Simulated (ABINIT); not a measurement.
# BaH2 (P6_3/mmc): making up for missing bands

Can a closure trick stand in for empty bands in GW on BaH2 (P6_3/mmc)?

Program: ABINIT 10.8.3. Level of theory: PBEsol and many-body steps on it, plane waves. Results are calculated unless marked as measured.

## 1. The starting structure

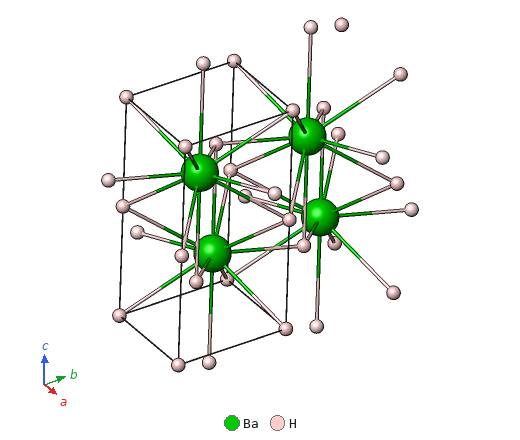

The starting structure, seen slightly off an axis (barium green, hydrogen pink). 1×2×1 cells are drawn. Bonds to atoms that aren't drawn are left out. Some periodic images of atoms are drawn too.

The cell and positions are those that the Materials Project relaxed with its own functionals (PBE, PBE+U or r2SCAN), kept fixed. Spin-orbit coupling is left out unless a step names it.

## 2. Empty states on the mesh, 3×3×2 mesh, 355 bands

This step: ABINIT 10.8.3; DFT, PBEsol, plane waves, norm-conserving pseudopotentials.

The sums over transitions need many empty states on a uniform mesh; this step solves for them.

The input, run.abi:

```
acell 3*1.0 Angstrom
rprim 
  4.462025052349 0.000000000014 0.000000000000
  -2.231012526186 3.864227047650 0.000000000000
  0.000000000000 0.000000000000 6.055292590000
ntypat 2
znucl 56 1
natom 6
typat 1 1 2 2 2 2
xred 
  0.666666666667 0.333333333333 0.750000000000
  0.333333333333 0.666666666667 0.250000000000
  0.333333333333 0.666666666667 0.750000000000
  0.666666666667 0.333333333333 0.250000000000
  -0.000000000000 -0.000000000000 0.500000000000
  -0.000000000000 -0.000000000000 0.000000000000
pp_dirpath "pseudos"
pseudos "Ba.upf, H.upf"
ecut 32
ngkpt 3 3 2
nshiftk 1
shiftk 0 0 0
kptopt 1
chksymbreak 0
iscf -2
irdden 1
istwfk *1
nband 355
nbdbuf 32
tolwfr 1e-09
nstep 60
prtvol 0
indata_prefix "in"
outdata_prefix "out"
tmpdata_prefix "tmp"
```

Command:

```
$ OMP_NUM_THREADS=1 mpirun -n 8 abinit run.abi > log
```

Numbers of over 12 decimals in the logs are rounded to 6 here.

The log of the run:

```text
.Version 10.8.3 of ABINIT. v10.8.2 released Aug 2026.

 Symmetries : space group P6_3/m m c (#194); Bravais hP (primitive hexag.)
[... echo of the input left out ...]
== DATASET  1 ==================================================================
-   mpi_nproc: 8, omp_nthreads: 1 (-1 if OMP is not activated)
-    --> not optimal distribution: autoparal keyword recommended in input file <--

--- !DatasetInfo
iteration_state: {dtset: 1, }
dimensions: {natom: 6, nkpt: 6, mband: 355, nsppol: 1, nspinor: 1, nspden: 1, mpw: 6126, }
cutoff_energies: {ecut:  32.0, pawecutdg:  -1.0, }
[...]
4.47534    4.47761    4.47761    4.48411    4.48411    4.50484    4.50485    4.51906
   4.53396    4.53692    4.53719    4.53945    4.55032    4.55465    4.55899    4.56368
   4.56689    4.58260    4.60173
 prteigrs : prtvol=0 or 1, do not print more k-points.

== END DATASET(S) ==============================================================
================================================================================

 -outvars: echo values of variables after computation  --------
            nband         355
             nkpt           6
          spgroup         194
 [... the other variables as echoed above ...]

 Calculation completed.
```

Wall time 2.2 min (8 MPI ranks of Intel Xeon Platinum 8488C (Sapphire Rapids), shared host); peak memory 0.87 GiB.

This step gave:

| Property | Result |
| --- | --- |
| gap | 1.473 eV |
| k of the valence top | 0, 0, 0 |
| k of the conduction bottom | 0.3333, 0.3333, 0.5 |
| least direct gap | 2.725 eV |
| k points computed | 6 |
| lowest point of the top converged band, above the valence top | 110.8056 eV |

On this mesh the gap is 1.473 eV.

The density comes from a self-consistent run that is not shown.

## 3. Screening, 3×3×2 mesh, 323 bands, screening to 190.5 eV

The RPA dielectric matrix is built and inverted for each q.

This step: RPA screening on PBEsol, plane waves, norm-conserving pseudopotentials.

run.abi, as its differences from that of step 2:

```diff
@@ -24,10 +24,11 @@
 chksymbreak 0
-iscf -2
-irdden 1
 istwfk *1
-nband 355
-nbdbuf 32
-tolwfr 1e-09
-nstep 60
-prtvol 0
+occopt 1
+irdwfk 1
+optdriver 3
+nband 323
+ecuteps 7
+inclvkb 2
+awtr 1
+symchi 1
 indata_prefix "in"
```

The log of the run:

```text
.Version 10.8.3 of ABINIT. v10.8.2 released Aug 2026.

 Symmetries : space group P6_3/m m c (#194); Bravais hP (primitive hexag.)
[... echo of the input left out ...]
== DATASET  1 ==================================================================
-   mpi_nproc: 8, omp_nthreads: 1 (-1 if OMP is not activated)

--- !DatasetInfo
iteration_state: {dtset: 1, }
dimensions: {natom: 6, nkpt: 6, mband: 323, nsppol: 1, nspinor: 1, nspden: 1, mpw: 6126, }
cutoff_energies: {ecut:  32.0, pawecutdg:  -1.0, }
electrons: {nelect:   2.40000000E+01, charge:   0.00000000E+00, occopt:   1.00000000E+00, tsmear:   1.00000000E-02, }

 SCREENING: Calculation of the susceptibility and dielectric matrices

 Based on a program developped by R.W. Godby, V. Olevano, G. Onida, and L. Reining.
 Incorporated in ABINIT by V. Olevano, G.-M. Rignanese, and M. Torrent.
.Using double precision arithmetic ; gwpc =  8

[... cell and pseudopotentials left out ...]
--------------------------------------------------------------------------------

 ==== K-mesh for the wavefunctions ====
 Number of points in the irreducible wedge :     6
[... list of points left out ...]
 Together with 24 symmetry operations and time-reversal symmetry
 yields    18 points in the full Brillouin Zone.

 ==== Q-mesh for the screening function ====
 Number of points in the irreducible wedge :     6
[... list of points left out ...]
 Together with 24 symmetry operations and time-reversal symmetry
 yields    18 points in the full Brillouin Zone.

 setmesh: FFT mesh size selected  =    32x   32x   48
          total number of points  =        49152

 vcoul_init : cutoff-mode = AUXILIARY_FUNCTION
 q-points for optical limit:   1
     1)      0.000010    0.000020    0.000030

- screening: taking advantage of time-reversal symmetry
- Maximum band index for partially occupied states nbvw = 12
- Remaining bands to be divided among processors   nbcw = 311
- Number of bands treated by each node ~38

 Number of electrons calculated from density =   24.0000; Expected =   24.0000
 average of density, n =  0.034063
 r_s =    1.9137
 omega_plasma =   17.8032 [eV]

 calculating chi0 at frequencies [eV] :
  1    0.000000E+00    0.000000E+00
  2    0.000000E+00    1.780320E+01

--------------------------------------------------------------------------------
  q-point number  1        q = ( 0.000000, 0.000000, 0.000000) [r.l.u.]
--------------------------------------------------------------------------------
[... chi0 elements left out ...]
 For q-point:  0.000010 0.000020 0.000030
  dielectric constant =   5.8417
  dielectric constant without local fields =   6.5046

  Average fulfillment of the sum rule on Im[epsilon] for q-point    1 :     99.32  [%]
[... wings left out ...]
  q-point number  2        q = ( 0.333333, 0.000000, 0.000000) [r.l.u.]
--------------------------------------------------------------------------------
[... chi0 elements left out ...]
  Average fulfillment of the sum rule on Im[epsilon] for q-point    2 :    101.98  [%]

 [... 4 further q-points ...]
```

Run time: 46 s. Hardware: 8 MPI ranks; peak memory 3.2 GiB; 6.1 min of CPU time.

Numbers from this step:

- ε∞ with local fields, on this mesh, along the program's q direction: 5.842
- the same without local fields: 6.505
- plasma frequency: 17.80 eV
- plane waves in the screening matrix: 601

Local fields lower ε∞ by 10 %. On a Γ-centred mesh this coarse the value itself is usually too large, while a short band sum pulls it down.

## 4. 323 bands

The self-energy is evaluated for the states that the input lists, and the levels follow from it, in one-shot runs by the linearised quasiparticle equation.

This step: G0W0 on PBEsol, plane waves, norm-conserving pseudopotentials.

run.abi, as its differences from that of step 3:

```diff
@@ -27,8 +27,17 @@
 irdwfk 1
-optdriver 3
+optdriver 4
 nband 323
+gwcalctyp 0
+ecutsigx 32
+symsigma 1
+nkptgw 2
+kptgw 
+  0.0000000000 0.0000000000 0.0000000000
+  0.3333333333 0.3333333333 0.5000000000
+bdgw 
+  11 14
+  11 14
 ecuteps 7
-inclvkb 2
-awtr 1
-symchi 1
+irdscr 1
+ppmodel 1
 indata_prefix "in"
```

The log of the run:

```text
.Version 10.8.3 of ABINIT. v10.8.2 released Aug 2026.

 Symmetries : space group P6_3/m m c (#194); Bravais hP (primitive hexag.)
[... echo of the input left out ...]
== DATASET  1 ==================================================================
-   mpi_nproc: 8, omp_nthreads: 1 (-1 if OMP is not activated)

--- !DatasetInfo
iteration_state: {dtset: 1, }
dimensions: {natom: 6, nkpt: 6, mband: 323, nsppol: 1, nspinor: 1, nspden: 1, mpw: 6126, }
cutoff_energies: {ecut:  32.0, pawecutdg:  -1.0, }
electrons: {nelect:   2.40000000E+01, charge:   0.00000000E+00, occopt:   1.00000000E+00, tsmear:   1.00000000E-02, }

 SIGMA: Calculation of the GW corrections

 Based on a program developped by R.W. Godby, V. Olevano, G. Onida, and L. Reining.
 Incorporated in ABINIT by V. Olevano, G.-M. Rignanese, and M. Torrent.
.Using double precision arithmetic ; gwpc =  8

[... cell and pseudopotentials left out ...]
--------------------------------------------------------------------------------

 ==== K-mesh for the wavefunctions ====
 Number of points in the irreducible wedge :     6
[... list of points left out ...]
 Together with 24 symmetry operations and time-reversal symmetry
 yields    18 points in the full Brillouin Zone.

 ==== Q-mesh for screening function ====
 Number of points in the irreducible wedge :     6
[... list of points left out ...]
 Together with 24 symmetry operations and time-reversal symmetry
 yields    18 points in the full Brillouin Zone.

 vcoul_init : cutoff-mode = AUXILIARY_FUNCTION
 q-points for optical limit:   1
     1)      0.000010    0.000020    0.000030
 setmesh: FFT mesh size selected  =    40x   40x   60
          total number of points  =        96000

 Number of electrons calculated from density =   24.0000; Expected =   24.0000
 average of density, n =  0.034063
 r_s =    1.9137
 omega_plasma =   17.8032 [eV]

 === KS Band Gaps ===
  >>>> For spin  1
   Minimum direct gap =   2.7256 [eV], located at k-point      :   0.0000  0.0000  0.0000
   Fundamental gap    =   1.4734 [eV], Top of valence bands at :   0.0000  0.0000  0.0000
                                       Bottom of conduction at :   0.3333  0.3333  0.5000
 SIGMA fundamental parameters:
 PLASMON POLE MODEL  1
 number of plane-waves for SigmaX                 6089
 number of plane-waves for SigmaC and W            601
 number of plane-waves for wavefunctions          6089
 number of bands                                   323
 number of independent spin polarizations            1
 number of spinorial components                      1
 number of k-points in IBZ                           6
 number of q-points in IBZ                           6
 number of symmetry operations                      24
 number of k-points in BZ                           18
 number of q-points in BZ                           18
 number of frequencies for dSigma/dE                 9
 frequency step for dSigma/dE [eV]                0.25
 number of omega for Sigma on real axis              0
 max omega for Sigma on real axis  [eV]           0.00
 zcut for avoiding poles [eV]                     0.10

 EPSILON^-1 parameters (SCR file):
 dimension of the eps^-1 matrix on file            601
 dimension of the eps^-1 matrix used               601
 number of plane-waves for wavefunctions          6089
 number of bands                                   323
 number of q-points in IBZ                           6
 number of frequencies                               2
 number of real frequencies                          1
 number of imag frequencies                          1

 matrix elements of self-energy operator (all in [eV])

 Perturbative Calculation

--- !SelfEnergy_ee
iteration_state: {dtset: 1, }
kpoint     : [   0.000,    0.000,    0.000, ]
spin       : 1
KS_gap     :    2.726
QP_gap     :    4.348
Delta_QP_KS:    1.623
data: !SigmaeeData |
     Band     E0 <VxcDFT>   SigX SigC(E0)      Z dSigC/dE  Sig(E)    E-E0       E
       11   3.623 -10.601 -13.543   1.572   0.771  -0.297 -11.657  -1.056   2.567
       12   4.131 -10.778 -13.538   1.392   0.774  -0.293 -11.837  -1.059   3.072
       13   6.857  -9.229  -4.726  -3.808   0.812  -0.231  -8.664   0.564   7.421
       14   6.857  -9.229  -4.726  -3.808   0.812  -0.231  -8.664   0.564   7.421

--- !SelfEnergy_ee
iteration_state: {dtset: 1, }
kpoint     : [   0.333,    0.333,    0.500, ]
spin       : 1
KS_gap     :    3.017
QP_gap     :    4.676
Delta_QP_KS:    1.658
data: !SigmaeeData |
     Band     E0 <VxcDFT>   SigX SigC(E0)      Z dSigC/dE  Sig(E)    E-E0       E
       11   2.587 -11.072 -14.405   1.863   0.773  -0.294 -12.208  -1.137   1.451
       12   2.587 -11.072 -14.405   1.863   0.773  -0.294 -12.208  -1.137   1.451
       13   5.605  -8.695  -4.279  -3.774   0.813  -0.230  -8.173   0.522   6.126
       14   5.605  -8.695  -4.279  -3.774   0.813  -0.230  -8.173   0.522   6.126

== END DATASET(S) ==============================================================
================================================================================

 -outvars: echo values of variables after computation  --------
           etotal      0.0000000000E+00
            nband         323
             nkpt           6
          spgroup         194
 [... the other variables as echoed above ...]

 Calculation completed.
```

Run time: 34 s. Hardware: 8 MPI ranks; peak memory 3.6 GiB; 4.6 min of CPU time.

This step gave:

```yaml
g0w0_gap_on_the_points_computed: 3.054 eV
starting_gap_on_the_mesh: 1.473 eV
k_of_the_valence_top: 0, 0, 0
k_of_the_conduction_bottom: 0.3333, 0.3333, 0.5
z_at_the_valence_top: 0.774
z_at_the_conduction_bottom: 0.813
least_direct_g0w0_gap_on_the_computed_points: 4.349 eV
```

The gap on the mesh goes from 1.47 eV to 3.05 eV, a correction of +1.58 eV.

## 5. Screening, 3×3×2 mesh, 39 bands, screening to 190.5 eV

This step: RPA screening on PBEsol, plane waves, norm-conserving pseudopotentials.

run.abi, as its differences from that of step 4:

```diff
@@ -27,17 +27,8 @@
 irdwfk 1
-optdriver 4
-nband 323
-gwcalctyp 0
-ecutsigx 32
-symsigma 1
-nkptgw 2
-kptgw 
-  0.0000000000 0.0000000000 0.0000000000
-  0.3333333333 0.3333333333 0.5000000000
-bdgw 
-  11 14
-  11 14
+optdriver 3
+nband 39
 ecuteps 7
-irdscr 1
-ppmodel 1
+inclvkb 2
+awtr 1
+symchi 1
 indata_prefix "in"
```

The log of the run:

```text
.Version 10.8.3 of ABINIT. v10.8.2 released Aug 2026.

 Symmetries : space group P6_3/m m c (#194); Bravais hP (primitive hexag.)
[... echo of the input left out ...]
== DATASET  1 ==================================================================
-   mpi_nproc: 8, omp_nthreads: 1 (-1 if OMP is not activated)

--- !DatasetInfo
iteration_state: {dtset: 1, }
dimensions: {natom: 6, nkpt: 6, mband: 39, nsppol: 1, nspinor: 1, nspden: 1, mpw: 6126, }
cutoff_energies: {ecut:  32.0, pawecutdg:  -1.0, }
electrons: {nelect:   2.40000000E+01, charge:   0.00000000E+00, occopt:   1.00000000E+00, tsmear:   1.00000000E-02, }

 SCREENING: Calculation of the susceptibility and dielectric matrices

 Based on a program developped by R.W. Godby, V. Olevano, G. Onida, and L. Reining.
 Incorporated in ABINIT by V. Olevano, G.-M. Rignanese, and M. Torrent.
.Using double precision arithmetic ; gwpc =  8

[... cell and pseudopotentials left out ...]
--------------------------------------------------------------------------------

 ==== K-mesh for the wavefunctions ====
 Number of points in the irreducible wedge :     6
[... list of points left out ...]
 Together with 24 symmetry operations and time-reversal symmetry
 yields    18 points in the full Brillouin Zone.

 ==== Q-mesh for the screening function ====
 Number of points in the irreducible wedge :     6
[... list of points left out ...]
 Together with 24 symmetry operations and time-reversal symmetry
 yields    18 points in the full Brillouin Zone.

 setmesh: FFT mesh size selected  =    32x   32x   48
          total number of points  =        49152

 vcoul_init : cutoff-mode = AUXILIARY_FUNCTION
 q-points for optical limit:   1
     1)      0.000010    0.000020    0.000030

- screening: taking advantage of time-reversal symmetry
- Maximum band index for partially occupied states nbvw = 12
- Remaining bands to be divided among processors   nbcw = 27
- Number of bands treated by each node ~3

 Number of electrons calculated from density =   24.0000; Expected =   24.0000
 average of density, n =  0.034063
 r_s =    1.9137
 omega_plasma =   17.8032 [eV]

 calculating chi0 at frequencies [eV] :
  1    0.000000E+00    0.000000E+00
  2    0.000000E+00    1.780320E+01

--------------------------------------------------------------------------------
  q-point number  1        q = ( 0.000000, 0.000000, 0.000000) [r.l.u.]
--------------------------------------------------------------------------------
[... chi0 elements left out ...]
 For q-point:  0.000010 0.000020 0.000030
  dielectric constant =   5.7978
  dielectric constant without local fields =   6.4808

  Average fulfillment of the sum rule on Im[epsilon] for q-point    1 :     51.39  [%]
[... wings left out ...]
  q-point number  2        q = ( 0.333333, 0.000000, 0.000000) [r.l.u.]
--------------------------------------------------------------------------------
[... chi0 elements left out ...]
  Average fulfillment of the sum rule on Im[epsilon] for q-point    2 :     68.33  [%]

 [... 4 further q-points ...]
```

Elapsed: 7.1 s, on 8 MPI ranks; peak memory 1.8 GiB; 55 s of CPU time.

Numbers from this step:

```
ε∞ with local fields, on this mesh, along the program's q direction : 5.798
the same without local fields                                       : 6.481
plasma frequency                                                    : 17.80 eV
plane waves in the screening matrix                                 : 601
```

(Part 1 of 2 ends here.)

[Paths, hosts, dates, memory and timing lines, banners, echoed tables and standing remarks are left out of the program output.]

[Logs are printed without paths, hosts, clocks, repeated set-up lines and the standing remarks that a program may print on its own settings, such as how far it seeks lower states.]

[Runs of the session that timed out or met a known fault of the program may be left out.]

[Hosts, paths, dates, database ids (printed as entryN), source tags and the programs' standing remarks are cut or masked in the printed files.]

[G0W0 gaps are taken among the corrected bands and points alone; a level outside them can change the order at an edge.]

[Where the unnamed code stands beside ABINIT at settings called matched, ABINIT's density can come from a denser mesh and the files from another edition; pairs whose starting gaps differed by over 0.03 eV were left out, so agreement reads better than it is.]
